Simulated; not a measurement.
**Zr_Al (+1) in a 54-atom cell of AlN (F-43m)**

Wanted: the geometry of Zr_Al at charge +1 in AlN (F-43m), and the states that it brings. We take a cell of 54 host atoms with 1 Al taken out and 1 Zr put in.

Method: plane-wave PAW DFT, r2SCAN; relaxation and single points of a defect supercell at fixed charge in a uniform background.

**1. The structure**

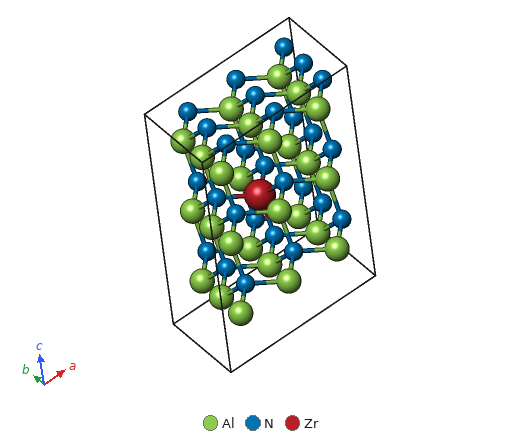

Start, viewed slightly off an axis; aluminium green, nitrogen blue, zirconium red.

The cell holds 54 atoms: 26 Al, 27 N and 1 Zr. Its edges and angles: a = 9.269 Å, b = 9.269 Å, c = 9.269 Å, α = 60.0°, β = 60.0°, γ = 60.0°. It derives from AlN (space group F-43m). Nearest the centre at fractional (0.333, 0.667, 0.667): Zr35 at 0.00 Å, N34 at 1.89 Å, N30 at 1.89 Å, N18 at 1.89 Å, N36 at 1.89 Å, Al23 at 3.09 Å, Al31 at 3.09 Å, Al5 at 3.09 Å. The cell carries charge +1.

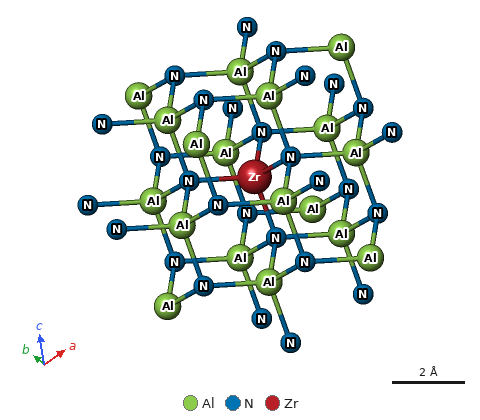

The atoms within 5 Å of the centre.

Coordinates:

```xyz
54
Lattice="0.0000 6.5542 6.5542 6.5542 0.0000 6.5542 6.5542 6.5542 0.0000" Properties=species:S:1:pos:R:3 pbc="T T T"
Al    0.0000    0.0000    0.0000
N     1.0924    1.0924    1.0924
Al    2.1847    2.1847    0.0000
N     3.2771    3.2771    1.0924
Al    4.3695    4.3695    0.0000
N     5.4618    5.4618    1.0924
Al    2.1847    0.0000    2.1847
N     3.2771    1.0924    3.2771
Al    4.3695    2.1847    2.1847
N     5.4618    3.2771    3.2771
Al    6.5542    4.3695    2.1847
N     7.6466    5.4618    3.2771
Al    4.3695    0.0000    4.3695
N     5.4618    1.0924    5.4618
Al    6.5542    2.1847    4.3695
N     7.6466    3.2771    5.4618
Al    8.7389    4.3695    4.3695
N     9.8313    5.4618    5.4618
Al    0.0000    2.1847    2.1847
N     1.0924    3.2771    3.2771
Al    2.1847    4.3695    2.1847
N     3.2771    5.4618    3.2771
Al    4.3695    6.5542    2.1847
N     5.4618    7.6466    3.2771
Al    2.1847    2.1847    4.3695
N     3.2771    3.2771    5.4618
Al    4.3695    4.3695    4.3695
N     5.4618    5.4618    5.4618
Al    6.5542    6.5542    4.3695
N     7.6466    7.6466    5.4618
Al    4.3695    2.1847    6.5542
N     5.4618    3.2771    7.6466
Al    6.5542    4.3695    6.5542
N     7.6466    5.4618    7.6466
Zr    8.7389    6.5542    6.5542
N     9.8313    7.6466    7.6466
Al    0.0000    4.3695    4.3695
N     1.0924    5.4618    5.4618
Al    2.1847    6.5542    4.3695
N     3.2771    7.6466    5.4618
Al    4.3695    8.7389    4.3695
N     5.4618    9.8313    5.4618
Al    2.1847    4.3695    6.5542
N     3.2771    5.4618    7.6466
Al    4.3695    6.5542    6.5542
N     5.4618    7.6466    7.6466
Al    6.5542    8.7389    6.5542
N     7.6466    9.8313    7.6466
Al    4.3695    4.3695    8.7389
N     5.4618    5.4618    9.8313
Al    6.5542    6.5542    8.7389
N     7.6466    7.6466    9.8313
Al    8.7389    8.7389    8.7389
N     9.8313    9.8313    9.8313
```

Screening for the image-charge correction: ε∞ = 4.64, ε0 = 8.51, computed on the host (DFPT, PBEsol, on the r2SCAN cell), and a cell off the functional's own equilibrium shifts the ionic part.

The cell's shortest repeat is 9.3 Å.

**2. Geometry, r2SCAN**

Random displacements of about 0.05 Å break the site symmetry at the start, so that the relaxation can reach a distorted minimum if there is one. Forces are taken at one point at (¼, ¼, ¼). The cell holds 1 electron fewer than the neutral one, with a uniform background that keeps it neutral on the whole.

The input, qp1.relax/input.yaml:

```yaml
crystal:
  lattice:
    - [0.0, 2.18472995, 2.18472995]
    - [2.18472995, 0.0, 2.18472995]
    - [2.18472995, 2.18472995, 0.0]
  atoms:
    - { symbol: Al, position: [0.0, 0.0, 0.0] }
    - { symbol: "N", position: [0.25, 0.25, 0.25] }
  supercell: [3, 3, 3]
  defects: [{ substitution: { at: 34, symbol: Zr } }]
total_charge: 1
basis:
  ecutwfc: 500
  xc_grid: 2
hamiltonian:
  xc: r2scan
  pseudopotentials: { kind: paw, paw: { folder: soft_1 } }
kpoints:
  mp_grid: { grid: [1, 1, 1], shift: [0.25, 0.25, 0.25] }
scf:
  occupations: { method: fixed }
  max_iter: 80
output:
  forces: true
  charged_corrections: { epsilon: 4.64, static_epsilon: 8.51 }
relax:
  f_tol: 0.02
  max_steps: 80
  random_displacement: { amplitude: 0.05, seed: 5743 }
checkpoint:
  write: "../qp1.relax.run"
  compress: false
  write_wavefunctions: true
  write_every: 100000
```

Launch:

```bash
dft run input.yaml --threads 4 --pin off --max-ram 7536MiB --backend cpu --events-out ev --progress --plain --runs-dir out
```

Numbers of over 12 decimals in the logs are rounded to 6 here.

What it wrote:

```text
[... repeated set-up lines and file paths are left out, and long positions are rounded to six places ...]
Engine: dft, aarch64-unknown-linux-gnu
Pseudopotentials: kind: paw
Pseudopotential: Al, paw, valence charge 3, recommended cutoff 500 eV (meta_gga), soft_1/Al.paw
Pseudopotential: N, paw, valence charge 5, recommended cutoff 500 eV (meta_gga), soft_1/N.paw
Pseudopotential: Zr, paw, valence charge 12, recommended cutoff 500 eV (meta_gga), soft_1/Zr.paw
Functional definition: r2SCAN
  parameter k0 = 0.174
  parameter k1 = 0.065
  parameter a1 = 4.9479
  exchange = r2scan_x(k0 = k0, k1 = k1, a1 = a1)
  correlation = r2scan_c
Crystal: 54 atoms, lattice volume = 563.102 Å³
Basis set: ecut = 500 eV, 14331 PW (Γ), exchange–correlation on 144×144×144 points (8 copies of the dense FFT grid, shifted against one another)
Bands: 166, of which v1, the nominal top of the filled ones, is band 112 counted from 1 (111 counted from 0)
Symmetry: 1 space group operations
k-points: 1
Non-local potential: Al, projectors of the file, l = 0: 2, l = 1: 2, l = 2: 1
Non-local potential: N, projectors of the file, l = 0: 2, l = 1: 2, l = 2: 1
Non-local potential: Zr, projectors of the file, l = 0: 3, l = 1: 2, l = 2: 2, l = 3: 1
PAW form: soft (Blöchl's): semilocal exchange-correlation on the pseudo side does not see the compensation charge
PAW frozen core: Al, regenerated for the run's functional (the file was generated under x = pbe(κ = 0.804, μ = 0.219515), c = pbe(β = 0.066725))
PAW frozen core: N, regenerated for the run's functional (the file was generated under x = pbe(κ = 0.804, μ = 0.219515), c = pbe(β = 0.066725))
PAW frozen core: Zr, regenerated for the run's functional (the file was generated under x = pbe(κ = 0.804, μ = 0.219515), c = pbe(β = 0.066725))
PAW one-centre angular grid: Al, 302 points (default); XC on 160 Gauss nodes
PAW one-centre angular grid: N, 302 points (default); XC on 160 Gauss nodes
PAW one-centre angular grid: Zr, 590 points (default); XC on 160 Gauss nodes
Initial density: superposition of atomic densities (chi_scale 0.1, normalization cell, long waves kept (reshape's long-wave potential 0.21 eV rms))
Initial wavefunctions: pseudopotential atomic-orbital guess
Functional: x = r2scan, c = r2scan; τ floored in thin density (d = 2e-4 eV/Å³)
SCF iter   1: F=—  HF=-28759.402016 eV  |F-HF|=—  |Δ(HF+E_count)|=         —  Δρ=1.40e-1  dr2=1.40e2  dr2_τ=1.54e1  ethr=3.10e-3  ⟨swp⟩=5.0  Hψ=541  notcnv=0  defer=52
preconditioner: auto → Resta (q_TF=auto, 2.340 Å⁻¹)  ε∞=3.4  [insulator: Δε(μ)=4.136 eV  Ē_g=14.858 eV  n_scr=112 (ndim 8)  ℏωp=23.0 eV  f_vac=0.000  ε∞_Penn≈3.4]
SCF iter   2: F=—  HF=-28723.951736 eV  |F-HF|=—  |Δ(HF+E_count)|=    3.55e1  Δρ=4.88e-2  dr2=1.16e1  dr2_τ=2.83e0  ethr=3.10e-3  ⟨swp⟩=4.0  Hψ=378  notcnv=0  defer=48
SCF iter   3: F=—  HF=-28725.882680 eV  |F-HF|=—  |Δ(HF+E_count)|=    1.93e0  Δρ=2.38e-2  dr2=2.22e0  dr2_τ=1.53e-1  ethr=3.10e-3  ⟨swp⟩=4.0  Hψ=395  notcnv=0  defer=48
SCF iter   4: F=—  HF=-28726.172727 eV  |F-HF|=—  |Δ(HF+E_count)|=   2.90e-1  Δρ=4.52e-3  dr2=8.78e-2  dr2_τ=2.84e-2  ethr=9.91e-4  ⟨swp⟩=3.0  Hψ=236  notcnv=0  defer=51
SCF iter   5: F=—  HF=-28726.179071 eV  |F-HF|=—  |Δ(HF+E_count)|=   6.34e-3  Δρ=1.34e-3  dr2=8.71e-3  dr2_τ=1.91e-3  ethr=3.92e-5  ⟨swp⟩=3.0  Hψ=236  notcnv=0  defer=52
SCF iter   6: F=—  HF=-28726.178350 eV  |F-HF|=—  |Δ(HF+E_count)|=   7.21e-4  Δρ=4.67e-4  dr2=9.80e-4  dr2_τ=1.32e-4  ethr=3.89e-6  ⟨swp⟩=2.0  Hψ=261  notcnv=0  defer=52
SCF iter   7: F=—  HF=-28726.178634 eV  |F-HF|=—  |Δ(HF+E_count)|=   2.83e-4  Δρ=1.14e-4  dr2=6.68e-5  dr2_τ=4.83e-6  ethr=4.38e-7  ⟨swp⟩=2.0  Hψ=216  notcnv=0  defer=52
SCF iter   8: F=—  HF=-28726.178652 eV  |F-HF|=—  |Δ(HF+E_count)|=   1.78e-5  Δρ=4.28e-5  dr2=1.01e-5  dr2_τ=1.52e-6  ethr=4.46e-9  ⟨swp⟩=4.0  Hψ=474  notcnv=0
SCF iter   9: F=-28726.178650 eV  HF=-28726.178650 eV  |F-HF|=4.37e-8  |Δ(HF+E_count)|=   1.65e-6  Δρ=5.82e-6  dr2=1.35e-7  dr2_τ=2.39e-8  ethr=4.46e-9  ⟨swp⟩=4.0  Hψ=395  notcnv=0
SCF 1 converged in 9 iterations: F = -28726.178650 eV  dr2 = 1.35e-7
  greatest PAW one-centre occupation: 1.007 electrons in one spin orbital (limit 2), on the Zr atom at site 34 (counted from 0), in its partial waves of l = 0
relax step   1: F+E_penalty+E_count = -28726.17864990 eV  Δ(F+E_penalty+E_count) = +0.000e0 eV  max|allowed force component| = 3.768e0 eV/Å  Δτ_max = 0.0000 Å  (9 SCF iters, dr2 threshold 1.00e-5 eV, accepted)
[... the SCF cycles and remarks between the steps are left out from here to the last step ...]
relax step   2: F+E_penalty+E_count = -28728.40808593 eV  Δ(F+E_penalty+E_count) = -2.229e0 eV  max|allowed force component| = 1.232e0 eV/Å  Δτ_max = 0.1388 Å  (6 SCF iters, dr2 threshold 1.00e-4 eV, accepted)
relax step   3: F+E_penalty+E_count = -28728.85793434 eV  Δ(F+E_penalty+E_count) = -4.498e-1 eV  max|allowed force component| = 2.061e-1 eV/Å  Δτ_max = 0.0446 Å  (5 SCF iters, dr2 threshold 9.49e-5 eV, accepted)
relax step   4: F+E_penalty+E_count = -28728.85984406 eV  Δ(F+E_penalty+E_count) = -1.910e-3 eV  max|allowed force component| = 1.740e-1 eV/Å  Δτ_max = 0.0278 Å  (5 SCF iters, dr2 threshold 2.65e-6 eV, accepted)
relax step   5: F+E_penalty+E_count = -28728.86508680 eV  Δ(F+E_penalty+E_count) = -5.243e-3 eV  max|allowed force component| = 3.791e-2 eV/Å  Δτ_max = 0.0140 Å  (5 SCF iters, dr2 threshold 1.89e-6 eV, accepted)
SCF iter   1: F=—  HF=-28728.865727 eV  |F-HF|=—  |Δ(HF+E_count)|=         —  Δρ=1.65e-4  dr2=1.77e-4  dr2_τ=3.56e-4  ethr=7.04e-7  ⟨swp⟩=4.0  Hψ=327  notcnv=0  defer=51
SCF iter   2: F=—  HF=-28728.865697 eV  |F-HF|=—  |Δ(HF+E_count)|=   3.03e-5  Δρ=7.88e-5  dr2=4.17e-5  dr2_τ=1.44e-6  ethr=7.88e-8  ⟨swp⟩=2.0  Hψ=275  notcnv=0  defer=45
SCF iter   3: F=—  HF=-28728.865433 eV  |F-HF|=—  |Δ(HF+E_count)|=   2.64e-4  Δρ=2.76e-5  dr2=3.96e-6  dr2_τ=7.08e-7  ethr=1.86e-8  ⟨swp⟩=2.0  Hψ=202  notcnv=0  defer=45
SCF iter   4: F=—  HF=-28728.865432 eV  |F-HF|=—  |Δ(HF+E_count)|=   2.87e-7  Δρ=7.31e-6  dr2=3.70e-7  dr2_τ=2.07e-8  ethr=1.77e-9  ⟨swp⟩=2.0  Hψ=225  notcnv=0  defer=45
SCF iter   5: F=-28728.865432 eV  HF=-28728.865432 eV  |F-HF|=2.49e-8  |Δ(HF+E_count)|=   5.60e-8  Δρ=2.57e-6  dr2=4.07e-8  dr2_τ=7.38e-9  ethr=4.46e-11  ⟨swp⟩=4.0  Hψ=447  notcnv=0
SCF 6 converged in 5 iterations: F = -28728.865432 eV  dr2 = 4.07e-8
relax step   6: F+E_penalty+E_count = -28728.86543235 eV  Δ(F+E_penalty+E_count) = -3.456e-4 eV  max|allowed force component| = 5.621e-3 eV/Å  Δτ_max = 0.0016 Å  (5 SCF iters, accepted)
NSCF: frozen V_eff on 1 k-points
the band table was solved once a step of the walk had ended and its energy, with any forces and stress, was formed, with the checks that follow a solve (986 applications of the Hamiltonian). They found nothing against the state; [...]
iter 1 solved again at ethr=1.83e-11 eV; its pass at ethr=3.10e-3 eV (dr2=4.09e-8 eV) is discarded
SCF iter   1: F=—  HF=-28728.865432 eV  |F-HF|=—  |Δ(HF+E_count)|=         —  Δρ=2.57e-6  dr2=4.06e-8  dr2_τ=7.38e-9  ethr=1.83e-11  ⟨swp⟩=1.0  Hψ=461  notcnv=0
SCF iter   2: F=-28728.865432 eV  HF=-28728.865432 eV  |F-HF|=8.80e-10  |Δ(HF+E_count)|=   5.87e-9  Δρ=7.59e-7  dr2=3.70e-9  dr2_τ=1.23e-9  ethr=1.81e-11  ⟨swp⟩=4.0  Hψ=395  notcnv=0
SCF 7 converged in 2 iterations: F = -28728.865432 eV  dr2 = 3.70e-9
NSCF: frozen V_eff on 1 k-points
the band table was solved once a step of the walk had ended and its energy, with any forces and stress, was formed, with the checks that follow a solve (644 applications of the Hamiltonian). They found nothing against the state; [...]
SCF converged after 2 iterations
Free energy (F): -28728.865432 eV
Harris-Foulkes:  -28728.865432 eV  (|F-HF|=8.80e-10)
Internal energy: -28728.865432 eV  (E = F + TS)
E sigma→0 (E₀):  -28728.865432 eV
Fermi energy:    7.063641 eV
--- Per-component energies (eV) ---
  E_band       = 206.904037
  E_kinetic    = 4557.085505
  E_local      = -6616.039089  (includes V_loc(G=0)·N_el)
  E_nonlocal   = 1241.351328
  E_hartree    = 2473.760449
  E_xc         = -2707.642675
  E_vxc        = -3344.391624  (∫ρ·V_xc dr)
  E_paw        = -18841.941021  (= ΣΔE_a)
  E_vpaw       = -758.252783  (= ΣTr[D̂ρ^β])
  E_aug_tail   = -0.000149  (compensation charges beyond the density's cutoff)
  E_vtau       = 179.629649  (kinetic-family band-sum trace: ∫τ·v_τ [+ j·A + Jᵃ·Aᵃ] dr)
  E_ewald      = -8832.913979
  E_core_change = -2.525802  (= ΣΔE_core)
  E_smearing   = -0.000000  (= −TS)
  E_closure    = -0.000000  (closes the sum)
  E_deformation_potential = 17.670578  (in the stress; not in F)
  Σ components = -28728.865432   (vs F -28728.865432, Δ=0.00e0)
--- Forces (eV/Å), atoms counted from 1 ---
  atom   1  Al     0.00114876     0.00074440     0.00184636
  atom   2  N     -0.00061780    -0.00148039    -0.00112301
  [... 2 atoms left out ...]
  atom   5  Al    -0.00097053     0.00269327    -0.00065986
  [... 7 atoms left out ...]
  atom  13  Al    -0.00110207     0.00056769     0.00416117
  [... 4 atoms left out ...]
  atom  18  N      0.00152675    -0.00079762     0.00083375
  [... 4 atoms left out ...]
  atom  23  Al     0.00152634    -0.00112391     0.00041035
  [... 6 atoms left out ...]
  atom  30  N     -0.00266407     0.00259772    -0.00231358
  atom  31  Al     0.00023284     0.00135766    -0.00273307
  [... 2 atoms left out ...]
  atom  34  N      0.00566388     0.00463783    -0.00243229
  atom  35  Zr    -0.00152180    -0.00329565     0.00042751
  atom  36  N     -0.00190132    -0.00270074    -0.00144466
  [... 16 atoms left out ...]
  atom  53  Al     0.00051093     0.00064058     0.00014769
  [... 1 atom left out ...]
  max |Σ_I F_I| component: 4.42e-3 eV/Å
--- Charged-cell corrections in eV (Makov–Payne, q = +1.000 e, ε = 8.510) ---
  F (periodic)     = -28728.865432  (uncorrected; the corrections below are reported, never added to it)
  E_corr1          = +0.295917  (monopole, q²α_M/2εL)
  F Makov-Payne    = -28728.569516  (F + E_corr1; no measured alignment; for a localised charge, not one spread in a band: unchecked)
  no potential alignment in this run, which stands beside a crystal: run the host's input off dft write-host-input, and read the two finished runs by dft place-levels (neither reads a slab, a wire or a sheet, whose cell leaves a vacuum)
--- Band table (eV) ---
  k-point 0: bands = ["-41.3155", "-19.0001", "-18.9960", "-18.9954", [... 158 left out ...] "18.4503", "18.5836", "18.5837", "18.7716"]
--- Relaxed structure (6 steps of the walk, 6 accepted, 0 SCFs on fresh bases) ---
  F+E_penalty+E_count = -28728.86543235 eV   max|allowed force component| = 5.621e-3 eV/Å
  atoms:
    - { symbol: Al, position: [-0.000334, 0.000295, 0.000171] }
    - { symbol: N, position: [0.083881, 0.083416, 0.083274] }
    [... 2 atoms left out ...]
    - { symbol: Al, position: [-0.004927, 0.006215, 0.665974] }
    [... 7 atoms left out ...]
    - { symbol: Al, position: [-0.004929, 0.666132, 0.006042] }
    [... 4 atoms left out ...]
    - { symbol: N, position: [0.064795, 0.756644, 0.756484] }
    [... 4 atoms left out ...]
    - { symbol: Al, position: [0.332954, 0.005178, 0.665862] }
    [... 6 atoms left out ...]
    - { symbol: N, position: [0.423561, 0.397916, 0.756469] }
    - { symbol: Al, position: [0.332949, 0.666034, 0.004997] }
    [... 2 atoms left out ...]
    - { symbol: N, position: [0.423608, 0.756678, 0.397585] }
    - { symbol: Zr, position: [0.332516, 0.665620, 0.665356] }
    - { symbol: N, position: [0.422316, 0.755385, 0.755217] }
    [... 16 atoms left out ...]
    - { symbol: Al, position: [0.672109, 0.666023, 0.665862] }
    [... 1 atom left out ...]
```

It took 47 s on 4 threads of Arm Neoverse V2, shared host; peak memory 1.2 GiB.

Step by step:

```csv
step,energy less that of the first step (eV),largest force component (eV/Å)
1,0.0000,3.7682
2,-2.2294,1.2320
3,-2.6793,0.2061
4,-2.6812,0.1740
5,-2.6864,0.0379
6,-2.6868,0.0056
```

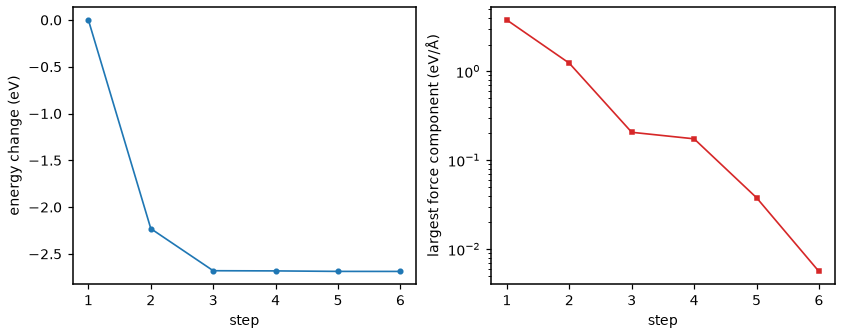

Energy and largest force along the relaxation.

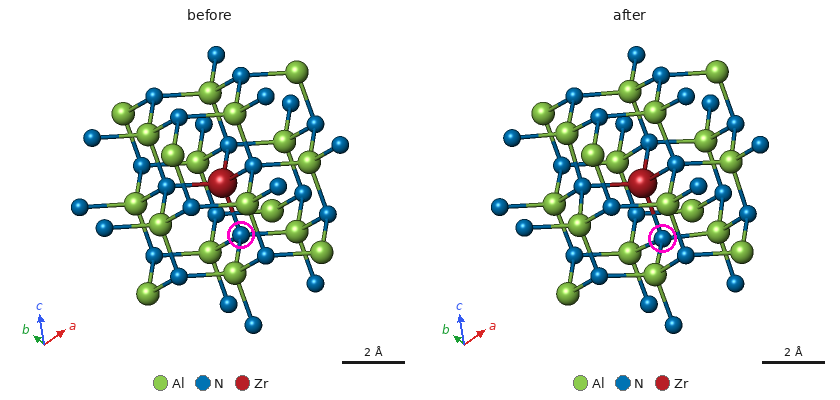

Before and after: the atoms that start within 5 Å of the centre. N34, which moves most, is ringed if it is among them.

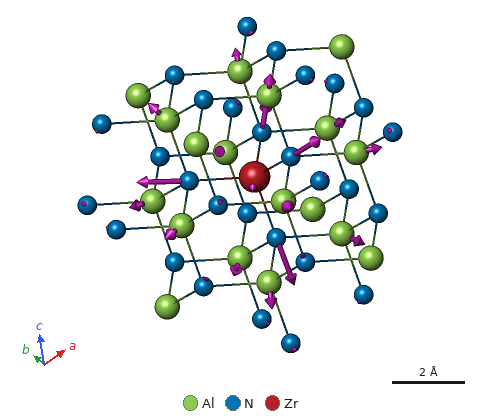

Displacements in the relaxation from the typed sites near the centre, exaggerated, the mean shift taken out; the longest in the cell stands for 0.14 Å.

The atoms that moved most (Å, from the sites as typed, ahead of the random displacement, the mean shift of all atoms taken out):

```
atom      dx      dy      dz  length
 N34  -0.080  -0.080   0.088   0.143
 N18   0.088  -0.079  -0.079   0.142
 N30  -0.079   0.087  -0.079   0.142
 N36   0.071   0.071   0.071   0.123
Al33  -0.041  -0.041  -0.004   0.058
Al17  -0.005  -0.041  -0.041   0.058
Al29  -0.040  -0.005  -0.040   0.057
Al51  -0.037   0.007   0.038   0.053
```

The largest force component ends at 0.0056 eV/Å, within the tolerance of 0.02 eV/Å. The energy fell by 2.69 eV, counted from the randomly displaced start.

Neighbours of Zr35 at the end:

| atom | distance (Å) |
| --- | --- |
| N30 | 2.026 |
| N18 | 2.026 |
| N34 | 2.027 |
| N36 | 2.039 |
| Al33 | 3.127 |
| Al17 | 3.128 |
| Al29 | 3.128 |
| Al21 | 3.142 |
| Al51 | 3.142 |
| Al5 | 3.143 |
| Al47 | 3.143 |
| Al25 | 3.143 |
| Al13 | 3.143 |
| Al23 | 3.152 |
| Al53 | 3.152 |
| Al31 | 3.152 |

(Part 1 of 2 ends here.)

[Logs are printed without paths, hosts, clocks, repeated set-up lines and the standing remarks that a program may print on its own settings, such as how far it seeks lower states.]

[Hosts, paths, dates, database ids (printed as entryN), source tags and the programs' standing remarks are cut or masked in the printed files.]

[A defect's name tells the site on which it was built; relaxed atoms can leave that site.]

[For some hosts the program warned that the k-mesh of the response run may be too coarse for force constants and the static dielectric constant; such warnings are not shown here.]
